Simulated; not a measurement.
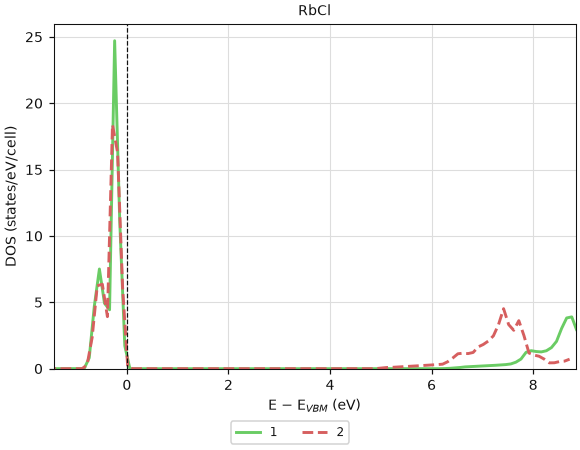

Total densities of states of RbCl, space group Fm-3m (No. 225), 2 atoms in the cell, by two methods on the same cell. Each is counted from its own valence-band top.

Question: Which curve is which? The methods: PBE, HSE06.

Answer: 1 is HSE06; 2 is PBE. HSE06 gives a gap of 6.12 eV and PBE gives a gap of 4.83 eV.

Settings. HSE06: DFT HSE06, scalar-relativistic, plane waves, PAW, no spin polarisation, 6×6×6 k mesh, 420 eV cutoff, Gaussian smearing of 0.02 eV. PBE: DFT PBE, scalar-relativistic, plane waves, PAW, no spin polarisation, 6×6×6 k mesh, 420 eV cutoff.

Time and hardware: of two timed runs behind this, the shorter needed 21 s of wall time and the longer 9.2 min, on one thread of Arm Neoverse N1. Shared hosts; development build.
